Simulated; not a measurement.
# CHBGe (singlet): correlated methods under varied settings at a displaced geometry (v2)

Aim: run CHBGe (singlet) at one geometry under a spread of methods and options, and see what each costs and gives.

Program: an electronic-structure code, Gaussian basis. Level of theory: the settings change from run to run. These are calculated values, not measurements.

17 further runs of the same task are left out: 6 that didn't finish, 11 set aside as unsound or not needed.

### 1 The geometry

The geometry is a PBE0/def2-TZVP stationary point (not a proven minimum) with its atoms shifted at random (size 0.100 Å). No spin-orbit coupling is included. The filled d shell of Ge may be among the frozen orbitals whatever the setting's name suggests; the logs give the count.

4 atoms, charge 0, spin multiplicity 1.

Atoms are counted from 1 here; the program's logs count them from 0.

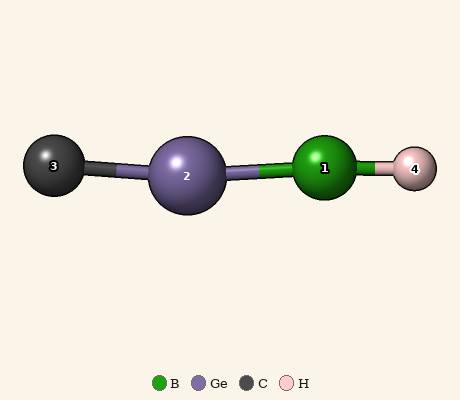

The structure; boron green, germanium purple, carbon dark grey, hydrogen pink; atoms are numbered from 1 in the order of the file.

### 2 CISD/cc-pVDZ

in.yaml

```yaml
crystal:
  periodic: [false, false, false]
  atoms:
    - {symbol: B, position_ang: [0.064568, 0.023749, 1.060941]}
    - {symbol: Ge, position_ang: [-0.100306, 0.032123, -0.768865]}
    - {symbol: C, position_ang: [-0.023685, -0.000301, -2.552445]}
    - {symbol: H, position_ang: [0.059423, -0.055571, 2.260369]}
basis:
  gaussian: {orbitals: cc-pVDZ, point_charges: [{charge: -0.50, position_ang: [4.439, 0.272, -0.056]}]}
correlation: {active_space: {ras: {orbitals: [11, 0, 38], electrons: 22, max_holes: 2, max_particles: 2}, fixed_orbitals: true}}
output: {forces: true}
```

Started as:

```
$ dft run in.yaml --threads 1 --pin off --events-out ev --progress --plain --max-ram 2393MiB
```

The log of the run:

```text
Functional definition: HF
  name "HF"
  cite "Fock, Z. Phys. 61, 126 (1930) doi:10.1007/BF01340294"
  parent pbe
  exchange = exact_x
  correlation = 0
639 factors; integrals over basis functions are off by at most 1.0e-3 eV
mean field evaluation 1: about -58178.2834 eV, gradient 3.0e1 eV
mean field evaluation 2: about -58178.3158 eV, gradient 3.0e1 eV
mean field evaluation 4: about -58182.0152 eV, gradient 4.8e0 eV
mean field evaluation 8: about -58182.3035 eV, gradient 7.1e-1 eV
mean field evaluation 16: about -58182.3068 eV, gradient 1.4e-2 eV
mean field evaluation 32: about -58181.4024 eV, gradient 8.6e0 eV
mean field evaluation 64: about -58177.2427 eV, gradient 5.7e0 eV
mean field evaluation 96: about -58178.5552 eV, gradient 1.5e1 eV
mean field evaluation 128: about -58182.4276 eV, gradient 3.2e-2 eV
mean field evaluation 160: about -58182.3718 eV, gradient 1.2e0 eV
mean field -58182.42806367 eV, -2138.1647938736 hartree, gradient 7.8e-6 eV, S^2 0.000000; 8 other end points of the search recorded, 0 dependent functions left out
reference -58182.42806367 eV, -2138.1647938736 hartree; 22, 22 occupied and 38, 38 virtual orbitals, 639 factors
state -58190.51992625 eV, -2138.4621643386 hartree
the calculation of the forces begins
Total energy: -58190.51992625 eV, -2138.4621643386 hartree
Atom 0 at     0.064568     0.023749     1.060941 Å, force     0.045678    -0.146281     0.843367 eV/Å
Atom 1 at    -0.100306     0.032123    -0.768865 Å, force    -0.059285     0.024323    -0.767097 eV/Å
Atom 2 at    -0.023685    -0.000301    -2.552445 Å, force    -0.024272     0.014655     0.349301 eV/Å
Atom 3 at     0.059423    -0.055571     2.260369 Å, force     0.071964     0.109181    -0.476428 eV/Å
Dipole moment:     0.147715     0.017587     0.847633 e Å
```

Wall time 23 s (1 thread of Arm Neoverse V2, shared host); peak memory 0.35 GiB.

From the report: 252,891 determinants.

### 3 BCCD on UHF/cc-pVDZ

in.yaml

```yaml
crystal:
  periodic: [false, false, false]
  atoms:
    - {symbol: B, position_ang: [0.064568, 0.023749, 1.060941]}
    - {symbol: Ge, position_ang: [-0.100306, 0.032123, -0.768865]}
    - {symbol: C, position_ang: [-0.023685, -0.000301, -2.552445]}
    - {symbol: H, position_ang: [0.059423, -0.055571, 2.260369]}
basis:
  gaussian: {orbitals: cc-pVDZ}
magnetization: {spin_polarized: true, initial_magnetization: 0}
correlation: {method: bccd, electrons: outside_noble_gas}
```

The command is unchanged.

The log of the run (excerpt; [...] marks lines left out):

```text
Functional definition: HF
  name "HF"
  cite "Fock, Z. Phys. 61, 126 (1930) doi:10.1007/BF01340294"
  parent pbe
[...]
639 factors; integrals over basis functions are off by at most 1.0e-3 eV
[...]
mean field -58184.07077628 eV, -2138.2251624485 hartree, gradient 2.1e-6 eV, S^2 1.618896; 17 other end points of the search recorded, 0 dependent functions left out
determinant -58184.07077628 eV, -2138.2251624485 hartree, with singles and doubles -58191.45879810 eV, -2138.4966672427 hartree
determinant -58183.42172862 eV, -2138.2013103870 hartree, with singles and doubles -58191.20533765 eV, -2138.4873527431 hartree
determinant -58183.38883048 eV, -2138.2001014028 hartree, with singles and doubles -58191.32792903 eV, -2138.4918578933 hartree
determinant -58182.90130296 eV, -2138.1821850968 hartree, with singles and doubles -58190.14243307 eV, -2138.4482917202 hartree
determinant -58184.07077628 eV, -2138.2251624485 hartree, with singles and doubles -58191.53529603 eV, -2138.4994784899 hartree
determinant -58183.42172862 eV, -2138.2013103870 hartree, with singles and doubles -58191.42450709 eV, -2138.4954070715 hartree
determinant -58183.38883048 eV, -2138.2001014028 hartree, with singles and doubles -58191.45854557 eV, -2138.4966579624 hartree
16 core orbitals not correlated: weight in the atoms' cores, before any rotation towards them, 0.998 or more for the frozen orbitals, at most 0.002 for the correlated occupied ones
reference -58184.07077628 eV, -2138.2251624485 hartree; 6, 6 occupied and 38, 38 virtual orbitals, 639 factors
second order -6.03748783 eV of doubles, -0.00000000 eV of singles
cycle   1  -7.27117457 eV  change    1.9e-1 eV  update   9.4e-2
[...]
cycle  23  -7.27164879 eV  change   -8.6e-6 eV  update   4.4e-6
WARN: the results are in doubt because among natural orbitals full CI differs from the method by -0.328 eV
Total energy: -58191.34242506 eV, -2138.4923906125 hartree
In doubt: among natural orbitals full CI differs from the method by -0.328 eV
```

Run time: 32 s. Hardware: 1 thread of Arm Neoverse V2, shared host.

From the report: ⟨S²⟩ of the determinant 1.619 (pure singlet: 0.00); correlation -7.2716 eV; largest double amplitude 0.10. The determinant is far from a pure spin state, so its energy mixes those of several spin states (harmless only where they are near-degenerate, as at dissociation). Mind the lines of doubt at the end of the log.

### 4 CASSCF(4,3)/STO-3G

in.yaml: that of step 3 with these lines changed.

```diff
@@ -8,4 +8,6 @@
 basis:
-  gaussian: {orbitals: cc-pVDZ}
-magnetization: {spin_polarized: true, initial_magnetization: 0}
-correlation: {method: bccd, electrons: outside_noble_gas}
+  gaussian: {orbitals: STO-3G}
+correlation: {active_space: {window: {electrons: 4, orbitals: 3}, states: [{multiplicity: 1, weights: [1, 1]}]}}
+accuracy: high
+scf: {lower_state_search: off}
+output: {forces: true}
```

Launched as before.

The log of the run (excerpt; [...] marks lines left out):

```text
Functional definition: HF
  name "HF"
  cite "Fock, Z. Phys. 61, 126 (1930) doi:10.1007/BF01340294"
  parent pbe
[...]
433 factors; integrals over basis functions are off by at most 2.9e-8 eV
[...]
mean field -57518.38375667 eV, -2113.7616156968 hartree, gradient 2.5e-8 eV, S^2 0.000000; 0 other end points of the search recorded, 0 dependent functions left out
reference -57518.38375667 eV, -2113.7616156968 hartree; 22, 22 occupied and 7, 7 virtual orbitals, 433 factors
state -57519.70605030 eV, -2113.8102090913 hartree
state -57517.74225058 eV, -2113.7380407827 hartree
[...]
Total energy: -57518.72415044 eV, -2113.7741249370 hartree
Atom 0 at     0.064568     0.023749     1.060941 Å, force    -0.589572    -0.217967    -4.911972 eV/Å
Atom 1 at    -0.100306     0.032123    -0.768865 Å, force     0.492501    -0.020193     6.570133 eV/Å
Atom 2 at    -0.023685    -0.000301    -2.552445 Å, force     0.060362     0.028195     0.006607 eV/Å
Atom 3 at     0.059423    -0.055571     2.260369 Å, force     0.036709     0.209965    -1.664769 eV/Å
Dipole moment:     0.030124     0.018292     0.446160 e Å
Checks for a lower state left out: stability, starts, cluster_reference, orbital_swaps, neighbouring_geometries, increment
```

It took 1 s on 1 thread of Arm Neoverse V2, shared host.

From the report: 9 determinants; active occupations (of the averaged states) 1.79, 1.50, 0.71.

### 5 HF/def2-SVP

in.yaml

```yaml
crystal:
  periodic: [false, false, false]
  atoms:
    - {symbol: B, position_ang: [0.064568, 0.023749, 1.060941]}
    - {symbol: Ge, position_ang: [-0.100306, 0.032123, -0.768865]}
    - {symbol: C, position_ang: [-0.023685, -0.000301, -2.552445]}
    - {symbol: H, position_ang: [0.059423, -0.055571, 2.260369]}
basis:
  gaussian: {orbitals: def2-SVP}
magnetization: {spin_polarized: false}
hamiltonian: {xc: hf}
output: {forces: true, orbitals: {seedname: orbitals}}
```

Launched as before.

The log of the run (excerpt; [...] marks lines left out):

```text
Functional definition: HF
  name "HF"
  cite "Fock, Z. Phys. 61, 126 (1930) doi:10.1007/BF01340294"
  parent pbe
[...]
657 factors; integrals over basis functions are off by at most 9.6e-4 eV
[...]
mean field -58174.32470199 eV, -2137.8670008246 hartree, gradient 2.1e-8 eV, S^2 0.000000; 7 other end points of the search recorded, 0 dependent functions left out
[...]
reference -58174.32470199 eV, -2137.8670008246 hartree; 22, 22 occupied and 43, 43 virtual orbitals, 657 factors
Total energy: -58174.32470199 eV, -2137.8670008246 hartree
Atom 0 at     0.064568     0.023749     1.060941 Å, force     0.072262    -0.137553     0.874377 eV/Å
Atom 1 at    -0.100306     0.032123    -0.768865 Å, force    -0.140434     0.005218    -0.545249 eV/Å
Atom 2 at    -0.023685    -0.000301    -2.552445 Å, force     0.056809     0.022891     0.316036 eV/Å
Atom 3 at     0.059423    -0.055571     2.260369 Å, force     0.011363     0.109444    -0.645164 eV/Å
Dipole moment:     0.013698     0.010994     0.839538 e Å
```

Run time: 4.2 s. Hardware: 1 thread of Arm Neoverse V2, shared host.

### 6 BCCD(T) on RHF/6-31G*

in.yaml: that of step 5 with these lines changed.

```diff
@@ -8,5 +8,4 @@
 basis:
-  gaussian: {orbitals: def2-SVP}
+  gaussian: {orbitals: "6-31G*", point_charges: [{charge: 0.50, position_ang: [4.143, 0.666, 0.855]}]}
 magnetization: {spin_polarized: false}
-hamiltonian: {xc: hf}
-output: {forces: true, orbitals: {seedname: orbitals}}
+correlation: {method: bccd_t, electrons: valence}
```

The command is unchanged.

The log of the run (excerpt; [...] marks lines left out):

```text
Functional definition: HF
  name "HF"
  cite "Fock, Z. Phys. 61, 126 (1930) doi:10.1007/BF01340294"
  parent pbe
[...]
623 factors; integrals over basis functions are off by at most 6.8e-4 eV
[...]
mean field -58175.16215104 eV, -2137.8977765095 hartree, gradient 4.6e-6 eV, S^2 0.000000; 10 other end points of the search recorded, 0 dependent functions left out; unrestricted orbitals would lower it
determinant -58175.16215104 eV, -2137.8977765095 hartree, with singles and doubles -58188.35021542 eV, -2138.3824289364 hartree
determinant -58175.04427256 eV, -2137.8934445553 hartree, with singles and doubles -58188.30348763 eV, -2138.3807117215 hartree
determinant -58172.22894979 eV, -2137.7899833517 hartree, with singles and doubles -58184.05659060 eV, -2138.2246411346 hartree
determinant -58171.92991022 eV, -2137.7789938503 hartree, with singles and doubles -58183.77888379 eV, -2138.2144355975 hartree
determinant -58175.16215104 eV, -2137.8977765095 hartree, with singles and doubles -58188.37790230 eV, -2138.3834464103 hartree
determinant -58175.04427256 eV, -2137.8934445553 hartree, with singles and doubles -58188.31141039 eV, -2138.3810028778 hartree
11 core orbitals not correlated: weight in the atoms' cores, before any rotation towards them, 1.000 or more for the frozen orbitals, at most 0.000 for the correlated occupied ones
reference -58175.04427256 eV, -2137.8934445553 hartree; 11, 11 occupied and 45, 45 virtual orbitals, 623 factors
second order -13.72513519 eV of doubles, -0.00000000 eV of singles
cycle   1  -12.87651558 eV  change    3.9e-1 eV  update   5.8e-2
[...]
cycle  14  -13.09769483 eV  change   -1.6e-5 eV  update   8.8e-6
perturbative correction -1.29544246 eV, -0.0476066323 hartree
WARN: the results are in doubt because among natural orbitals full CI differs from the method by -0.100 eV
Total energy: -58189.43740985 eV, -2138.4223825948 hartree
In doubt: among natural orbitals full CI differs from the method by -0.100 eV
```

It took 13 s on 1 thread of Arm Neoverse V2, shared host.

From the report: correlation -14.3931 eV; largest double amplitude 0.16. The program marks this result as in doubt; its last lines say why.

[end of part 1 of 2]
